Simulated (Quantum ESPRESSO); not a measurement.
# GdSF: which magnetic order is lowest, part 2 of 2

Does GdSF prefer parallel or opposed moments, or none?

Quantum ESPRESSO 7.5; PBE with U = 3.6 eV on Gd f (atomic projectors); plane waves with SSSP 1.3 efficiency PBE potentials, no spin-orbit coupling.

So far, absolute magnetization (μB): step 2 (start 1: ferro ++) 14.2.

## (3) Start 2: antiferro +−

File pw.in:

```
&CONTROL
  calculation = 'scf'
  prefix = 'pwscf'
  outdir = './tmp'
  pseudo_dir = './pseudo'
  disk_io = 'nowf'
/
&SYSTEM
  ibrav = 0
  celldm(1) = 8
  nat = 6
  ntyp = 4
  ecutwfc = 50
  ecutrho = 400
  nbnd = 42
  occupations = 'smearing'
  smearing = 'fd'
  degauss = 0.00734986
  nspin = 2
  starting_magnetization(1) = 0.3889
  starting_magnetization(2) = -0.3889
  starting_magnetization(3) = 0
  starting_magnetization(4) = 0
/
&ELECTRONS
  conv_thr = 1.2d-08
  electron_maxstep = 150
  mixing_beta = 0.3
/
ATOMIC_SPECIES
Gd1   157.2500 Gd.paw.z_18.atompaw.wentzcovitch.v1.2.upf
Gd2   157.2500 Gd.paw.z_18.atompaw.wentzcovitch.v1.2.upf
S      32.0600 s_pbe_v1.4.uspp.F.UPF
F      18.9984 f_pbe_v1.4.uspp.F.UPF
CELL_PARAMETERS alat
   0.9046355174349    0.0000000000000    0.0000000000000
   0.0000000000000    0.9046355174349    0.0000000000000
   0.0000000000000    0.0000000000000    1.6187630199310
ATOMIC_POSITIONS crystal
Gd1     0.5000000000    0.0000000000    0.2295000000
Gd2     0.0000000000    0.5000000000    0.7705000000
S       0.5000000000    0.0000000000    0.6450000000
S       0.0000000000    0.5000000000    0.3550000000
F       0.0000000000    0.0000000000    0.0000000000
F       0.5000000000    0.5000000000    0.0000000000
K_POINTS automatic
6 6 6 0 0 0
HUBBARD {atomic}
U Gd1-4f 3.6000
U Gd2-4f 3.6000
```

Started as:

```bash
$ OMP_NUM_THREADS=1 mpirun -n 2 pw.x -nk 2 -in pw.in > pw.out
```

Log:

```text
[banner, memory and clock lines left out]
Program PWSCF v.7.5 starts

     file Gd.paw.z_18.atompaw.wentzcovitch.v1.2.upf: wavefunction(s)  6S 0P 5D 0D 4F 0F renormalized
     file Gd.paw.z_18.atompaw.wentzcovitch.v1.2.upf: wavefunction(s)  6S 0P 5D 0D 4F 0F renormalized
     Message from routine setup:
     using ibrav=0 with symmetry is DISCOURAGED, use correct ibrav instead

     bravais-lattice index     =            0
     lattice parameter (alat)  =       8.0000  a.u.
     unit-cell volume          =     678.2667 (a.u.)^3
     number of atoms/cell      =            6
     number of atomic types    =            4
     number of electrons       =        62.00
     number of Kohn-Sham states=           42
     kinetic-energy cutoff     =      50.0000  Ry
     charge density cutoff     =     400.0000  Ry
     scf convergence threshold =      1.2E-08
     mixing beta               =       0.3000
     number of iterations used =            8  plain     mixing
     Exchange-correlation=  SLA  PW   PBX  PBC
                           (   1   4   3   4   0   0   0)
     Hubbard projectors: atomic
     Hubbard parameters of DFT+U (Dudarev formulation) in eV:
     U(Gd1-4f) =  3.6000
     U(Gd2-4f) =  3.6000

     Internal variables: lda_plus_u =T, lda_plus_u_kind = 0

     Internal variables: orbital_resolved =F, hub_pot_fix =F, apply_U = F

     celldm(1)=   8.000000  celldm(2)=   0.000000  celldm(3)=   0.000000
     celldm(4)=   0.000000  celldm(5)=   0.000000  celldm(6)=   0.000000

     crystal axes: (cart. coord. in units of alat)
               a(1) = (   0.904636   0.000000   0.000000 )
               a(2) = (   0.000000   0.904636   0.000000 )
               a(3) = (   0.000000   0.000000   1.618763 )

     reciprocal axes: (cart. coord. in units 2 pi/alat)
               b(1) = (  1.105418  0.000000  0.000000 )
               b(2) = (  0.000000  1.105418  0.000000 )
               b(3) = (  0.000000  0.000000  0.617756 )

     PseudoPot. # 1 for Gd read from file:
     Gd.paw.z_18.atompaw.wentzcovitch.v1.2.upf
     Pseudo is Projector augmented-wave + core cor, Zval = 18.0

     PseudoPot. # 2 for Gd read from file:
     Gd.paw.z_18.atompaw.wentzcovitch.v1.2.upf
     Pseudo is Projector augmented-wave + core cor, Zval = 18.0

     PseudoPot. # 3 for S  read from file:
     s_pbe_v1.4.uspp.F.UPF
     Pseudo is Ultrasoft + core correction, Zval =  6.0

     PseudoPot. # 4 for F  read from file:
     f_pbe_v1.4.uspp.F.UPF
     Pseudo is Ultrasoft, Zval =  7.0

     atomic species   valence    mass     pseudopotential
     Gd1              18.00   157.25000     Gd( 1.00)
     Gd2              18.00   157.25000     Gd( 1.00)
     S                 6.00    32.06000     S ( 1.00)
     F                 7.00    18.99840     F ( 1.00)

     Starting magnetic structure
     atomic species   magnetization
     Gd1             0.389
     Gd2            -0.389
     S               0.000
     F               0.000

      8 Sym. Ops. (no inversion) found ( 4 have fractional translation)

   Cartesian axes

     site n.     atom                  positions (alat units)
         1        Gd1    tau(   1) = (   0.4523178   0.0000000   0.3715061  )
         2        Gd2    tau(   2) = (   0.0000000   0.4523178   1.2472569  )
         3        S      tau(   3) = (   0.4523178   0.0000000   1.0441021  )
         4        S      tau(   4) = (   0.0000000   0.4523178   0.5746609  )
         5        F      tau(   5) = (   0.0000000   0.0000000   0.0000000  )
         6        F      tau(   6) = (   0.4523178   0.4523178   0.0000000  )

     number of k points=    40  Fermi-Dirac smearing, width (Ry)=  0.0073
                       cart. coord. in units 2pi/alat
        k(    1) = (   0.0000000   0.0000000   0.0000000), wk =   0.0046296
        k(    2) = (   0.0000000   0.0000000   0.1029593), wk =   0.0092593
        k(    3) = (   0.0000000   0.0000000   0.2059185), wk =   0.0092593
        k(    4) = (   0.0000000   0.0000000  -0.3088778), wk =   0.0046296
        k(    5) = (   0.0000000   0.1842363   0.0000000), wk =   0.0185185
        [... 35 further k-points ...]

     Dense  grid:    91559 G-vectors     FFT dimensions: (  48,  48,  90)

     Smooth grid:    32527 G-vectors     FFT dimensions: (  36,  36,  60)

     Generating pointlists ...
     new r_m :   0.2414 (alat units)  1.9316 (a.u.) for type    1
     new r_m :   0.2414 (alat units)  1.9316 (a.u.) for type    2
     new r_m :   0.2769 (alat units)  2.2148 (a.u.) for type    3
     new r_m :   0.2414 (alat units)  1.9316 (a.u.) for type    4

     Initial potential from superposition of free atoms

     starting charge      61.9896, renormalised to      62.0000

     STARTING HUBBARD OCCUPATIONS:

     =================== HUBBARD OCCUPATIONS ===================
     ------------------------ ATOM    1 ------------------------
     Tr[ns(  1)] (up, down, total) =   7.00000  0.00000  7.00000
     Atomic magnetic moment for atom   1 =   7.00000
     [... lines left out ...]
     ------------------------ ATOM    2 ------------------------
     Tr[ns(  2)] (up, down, total) =   0.00000  7.00000  7.00000
     Atomic magnetic moment for atom   2 =  -7.00000
     [... lines left out ...]
     Number of occupied Hubbard levels =   14.0000

     Atomic wfc used for Hubbard projectors are NOT orthogonalized

     Starting wfcs are   80 randomized atomic wfcs
     Checking if some PAW data can be deallocated...

     Self-consistent Calculation

     iteration #  1     ecut=    50.00 Ry     beta= 0.30
     Davidson diagonalization with overlap
     ethr =  1.00E-02,  avg # of iterations =  2.0

     =================== HUBBARD OCCUPATIONS ===================
     ------------------------ ATOM    1 ------------------------
     Tr[ns(  1)] (up, down, total) =   7.00950  0.05761  7.06711
     Atomic magnetic moment for atom   1 =   6.95188
     [... lines left out ...]
     ------------------------ ATOM    2 ------------------------
     Tr[ns(  2)] (up, down, total) =   0.05389  7.00919  7.06308
     Atomic magnetic moment for atom   2 =  -6.95531
     [... lines left out ...]
     Number of occupied Hubbard levels =   14.1302

     total energy              =   -1514.04355654 Ry
     estimated scf accuracy    <       0.97785898 Ry

     total magnetization       =     0.00 Bohr mag/cell
     absolute magnetization    =    14.48 Bohr mag/cell

     iteration #  2     ecut=    50.00 Ry     beta= 0.30
     Davidson diagonalization with overlap
     ethr =  1.58E-03,  avg # of iterations =  2.0

     total energy              =   -1514.29603875 Ry
     estimated scf accuracy    <       0.27740243 Ry

     total magnetization       =    -0.00 Bohr mag/cell
     absolute magnetization    =    14.50 Bohr mag/cell

     [... further iterations left out ...]

     iteration # 11     ecut=    50.00 Ry     beta= 0.30
     Davidson diagonalization with overlap
     ethr =  5.64E-10,  avg # of iterations =  4.0

     total energy              =   -1514.40216957 Ry
     estimated scf accuracy    <       0.00000027 Ry

     total magnetization       =     0.00 Bohr mag/cell
     absolute magnetization    =    14.21 Bohr mag/cell

     iteration # 12     ecut=    50.00 Ry     beta= 0.30
     Davidson diagonalization with overlap
     ethr =  4.38E-10,  avg # of iterations =  3.8

     Magnetic moment per site  (integrated on atomic sphere of radius R)
     atom   1 (R=0.241)  charge= 14.3176  magn=  6.9089
     atom   2 (R=0.241)  charge= 14.3176  magn= -6.9089
     atom   3 (R=0.277)  charge=  5.3005  magn=  0.0222
     atom   4 (R=0.277)  charge=  5.3005  magn= -0.0222
     atom   5 (R=0.241)  charge=  7.2431  magn= -0.0000
     atom   6 (R=0.241)  charge=  7.2431  magn= -0.0000

     End of self-consistent calculation

     =================== HUBBARD OCCUPATIONS ===================
     ------------------------ ATOM    1 ------------------------
     Tr[ns(  1)] (up, down, total) =   7.01039  0.07114  7.08153
     Atomic magnetic moment for atom   1 =   6.93925
     [... lines left out ...]
     ------------------------ ATOM    2 ------------------------
     Tr[ns(  2)] (up, down, total) =   0.07114  7.01039  7.08153
     Atomic magnetic moment for atom   2 =  -6.93925
     [... lines left out ...]
     Number of occupied Hubbard levels =   14.1631

     [... lines left out ...]
     the Fermi energy is    11.8464 ev

!    total energy              =   -1514.40216968 Ry
     estimated scf accuracy    <          5.2E-09 Ry
     smearing contrib. (-TS)   =      -0.00000865 Ry
     internal energy E=F+TS    =   -1514.40216104 Ry

     The total energy is F=E-TS. E is the sum of the following terms:
     one-electron contribution =    -248.70425263 Ry
     hartree contribution      =     168.06635950 Ry
     xc contribution           =     -83.23468351 Ry
     ewald contribution        =    -419.46029805 Ry
     Hubbard energy            =       0.01585436 Ry
     one-center paw contrib.   =    -931.08514071 Ry

     total magnetization       =     0.00 Bohr mag/cell
     absolute magnetization    =    14.21 Bohr mag/cell

     convergence has been achieved in  12 iterations
```

It took 3.2 min on 2 MPI ranks of Intel Xeon at 2.60GHz (Ice Lake), shared host; peak memory 1.4 GiB; 6.4 min of CPU time.

Spin moment in the atom's sphere by atom:

| atom | spin moment in the atom's sphere (μB) |
| --- | --- |
| Gd1 | 6.91 |
| Gd2 | -6.91 |
| S3 | 0.02 |
| S4 | -0.02 |
| F5 | 0.00 |
| F6 | 0.00 |

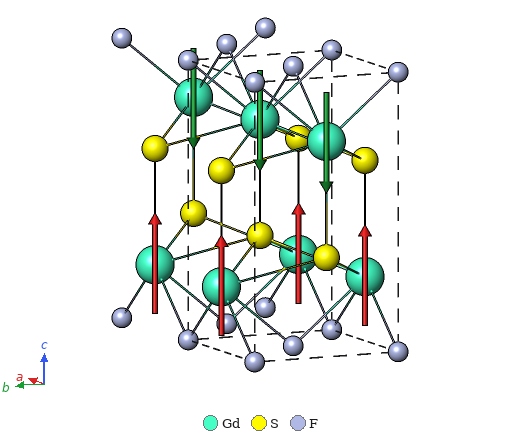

Spin moment in the atom's sphere as arrows, the longest 6.91 μB. Up and down stand for the sign. Arrows give size and sign along the axis of quantisation, drawn up and down the page. The two directions have two colours. 2×1×1 cells are drawn. Some periodic images of atoms are drawn too.

Read from the output:

```
smearing term TS       : 1.18e-4 eV
magnetization          : 0 μB
absolute magnetization : 14.21 μB
final state            : antiferromagnetic
```

## (4) Start 3: no spin polarisation

File pw.in:

```
&CONTROL
  calculation = 'scf'
  prefix = 'pwscf'
  outdir = './tmp'
  pseudo_dir = './pseudo'
  disk_io = 'nowf'
/
&SYSTEM
  ibrav = 0
  celldm(1) = 8
  nat = 6
  ntyp = 3
  ecutwfc = 50
  ecutrho = 400
  nbnd = 42
  occupations = 'smearing'
  smearing = 'fd'
  degauss = 0.00734986
/
&ELECTRONS
  conv_thr = 1.2d-08
  electron_maxstep = 150
  mixing_beta = 0.3
/
ATOMIC_SPECIES
Gd    157.2500 Gd.paw.z_18.atompaw.wentzcovitch.v1.2.upf
S      32.0600 s_pbe_v1.4.uspp.F.UPF
F      18.9984 f_pbe_v1.4.uspp.F.UPF
CELL_PARAMETERS alat
   0.9046355174349    0.0000000000000    0.0000000000000
   0.0000000000000    0.9046355174349    0.0000000000000
   0.0000000000000    0.0000000000000    1.6187630199310
ATOMIC_POSITIONS crystal
Gd      0.5000000000    0.0000000000    0.2295000000
Gd      0.0000000000    0.5000000000    0.7705000000
S       0.5000000000    0.0000000000    0.6450000000
S       0.0000000000    0.5000000000    0.3550000000
F       0.0000000000    0.0000000000    0.0000000000
F       0.5000000000    0.5000000000    0.0000000000
K_POINTS automatic
6 6 6 0 0 0
HUBBARD {atomic}
U Gd-4f 3.6000
```

Log:

```text
     [... lines left out ...]
Program PWSCF v.7.5 starts
     [... lines left out ...]
     number of atoms/cell      =            6
     [... lines left out ...]
     number of electrons       =        62.00
     number of Kohn-Sham states=           42
     kinetic-energy cutoff     =      50.0000  Ry
     charge density cutoff     =     400.0000  Ry
     scf convergence threshold =      1.2E-08
     [... lines left out ...]
     16 Sym. Ops., with inversion, found ( 8 have fractional translation)
     [... lines left out ...]
     number of k points=    40  Fermi-Dirac smearing, width (Ry)=  0.0073
     [... lines left out ...]
     iteration # 27     ecut=    50.00 Ry     beta= 0.30
     [... lines left out ...]
     Tr[ns(  1)] =   7.41113
     [... lines left out ...]
     Tr[ns(  2)] =   7.41113
     [... lines left out ...]
     the Fermi energy is    10.9193 ev
!    total energy              =   -1512.70842087 Ry
     estimated scf accuracy    <          2.4E-09 Ry
     smearing contrib. (-TS)   =      -0.06756207 Ry
     [... lines left out ...]
     convergence has been achieved in  27 iterations
```

Wall time 2.9 min (2 MPI ranks); peak memory 1.1 GiB.

This step gave:

```yaml
smearing_term_ts: 0.9192 eV
final_state: non-magnetic (no spin polarisation)
```

## (5) Energies of the orders

An order is kept where moments of 0.15 μB or more survive with the typed signs; meshes match where a doubled cell samples the same k points as the first cell.

Orders:

| start | final state | typed order kept | energy over the lowest (meV a seeded atom) | largest site moment (μB) | net moment (μB a cell of the first run) | mesh matched | CPU time (s) |
| --- | --- | --- | --- | --- | --- | --- | --- |
| ferro ++ | ferromagnetic | yes | 0 | 6.91 | 14 | yes | 340.9 |
| antiferro +- | antiferromagnetic | yes | 1.122 | 6.909 | 0 | yes | 381.7 |
| no spin polarisation | non-magnetic | - | 11523 | 0 | 0 | yes | 352.6 |

## (6) Occupations of the corrected shells in the lowest state

Occupations of the Hubbard shells:

| block | type | shell | spin | electrons | occupation numbers |
| --- | --- | --- | --- | --- | --- |
| 1 | Gd | 4f | up | 7.01 | 1.001 1.001 1.001 1.001 1.002 1.002 1.002 |
| 1 | Gd | 4f | down | 0.0713 | 0.005 0.005 0.010 0.010 0.013 0.013 0.014 |
| 2 | Gd | 4f | up | 7.01 | 1.001 1.001 1.001 1.001 1.002 1.002 1.002 |
| 2 | Gd | 4f | down | 0.0713 | 0.005 0.005 0.010 0.010 0.013 0.013 0.014 |

## (7) Results

* lowest state found: ferromagnetic (from ferro ++)
* largest site moment: 6.91 μB
* next state with moments: antiferromagnetic, 1.12 meV a seeded atom higher
* state without moments (under the same U): 11523 meV a seeded atom higher

**Reading.** The two lowest states lie so close that the mesh, the smearing, the functional or spin–orbit coupling could swap them. Under a U the spinless run pays the Hubbard penalty of a partly filled shell, so its energy overstates what forming the moments gains. Only these 3 starts were compared; other wavevectors, canted and longer-period orders were not. The 4f shell is half filled, so the spin-only picture is fair. Energies are free energies at an electronic temperature of 1160 K, which lowers moments and differences where the moments are itinerant.

[Logs and program files are shortened in this print: banners, set-up blocks, solver, clock and traceback lines can be left out without a mark of their own.]

[Logs are printed without paths, hosts, clocks, repeated set-up lines and the standing remarks that a program may print on its own settings, such as how far it seeks lower states.]

[Hosts, paths, dates, database ids (printed as entryN), source tags and the programs' standing remarks are cut or masked in the printed files.]

[Where a cell is said to come from a database of computed structures, the database is the Materials Project.]
